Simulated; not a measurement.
# The crystal structure of Cs₃Bi

Cs₃Bi in the cubic space group Fm3̄m, a = 9.369 Å. Cell and atoms were relaxed with r²SCAN.

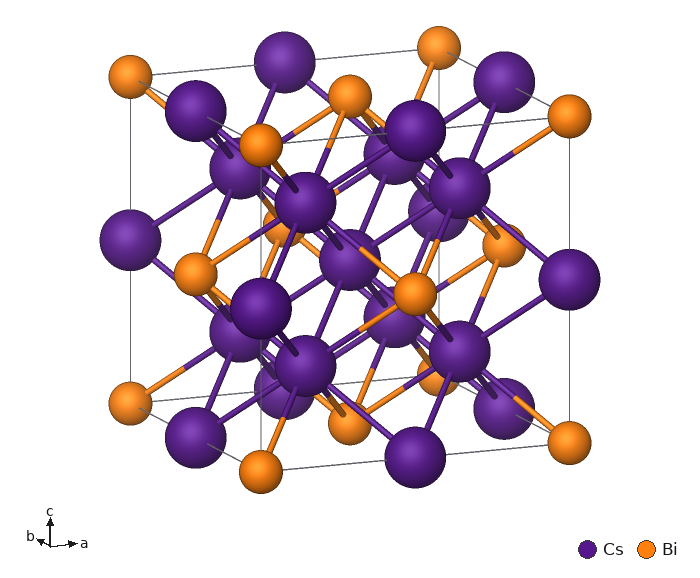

The frame is the conventional cell.

Of the 12 Cs atoms in the cell, 8 have four Cs neighbours, 4.06 Å away, at the corners of a regular tetrahedron. The other 4 have eight Cs neighbours, 4.06 Å away, at the corners of a regular cube. Each Bi has eight Cs neighbours, 4.06 Å away, at the corners of a regular cube.

With 4 formula units in a cell of 822.3 Å³ the density is 4.91 g/cm³. Whether Cs₃Bi takes this structure at room conditions isn't tested here.

Measured cost: 48 s on 1 thread of Arm Neoverse V1, shared host (cell relaxation, r2SCAN, Cs3Bi, 4 atoms, k-mesh 7×7×7, cutoff 500 eV).
